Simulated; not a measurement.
# Co on the V site in VInO₄: how the atoms around it move

Co on the V site in VInO₄, a crystal with space group Cmcm: charge state −2, in a supercell of 48 atoms whose total spin moment was set to 2 μB. The atoms were relaxed with PBEsol.

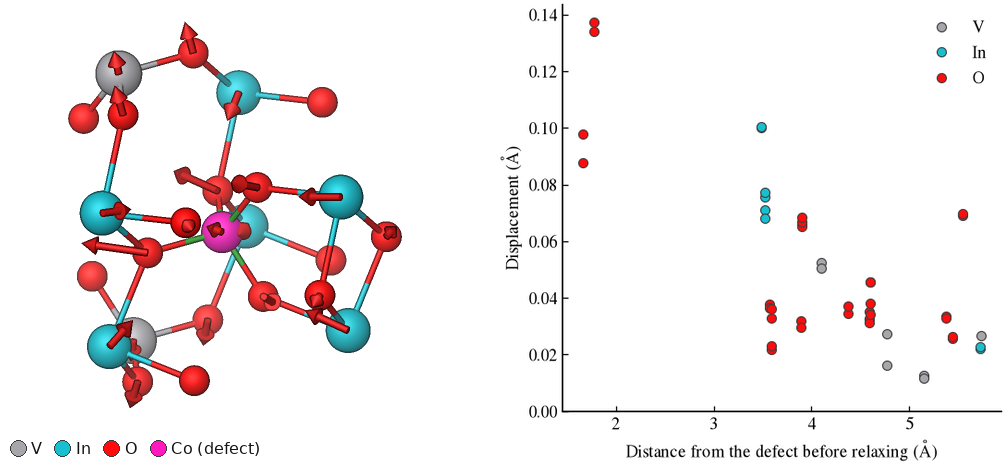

Left: the surroundings of the defect before relaxing, with arrows 11 times as long as the displacements. Right: how far each other atom moves.

The nearest neighbours of the Co atom are four O. Their distance from it grows from 1.72 to 1.79 Å on average. The largest displacement of another atom is 0.14 Å; beyond 4.4 Å, half the shortest distance between a defect and its periodic image, no atom moves by more than 0.07 Å.

Measured cost: 54 s on 4 threads of AMD EPYC 9R45 (Zen 5), shared host (relaxation of atoms, PBEsol, spin-polarised, V7In8CoO32, 48 atoms, charge -2, k-mesh 1×1×1, cutoff 520 eV).
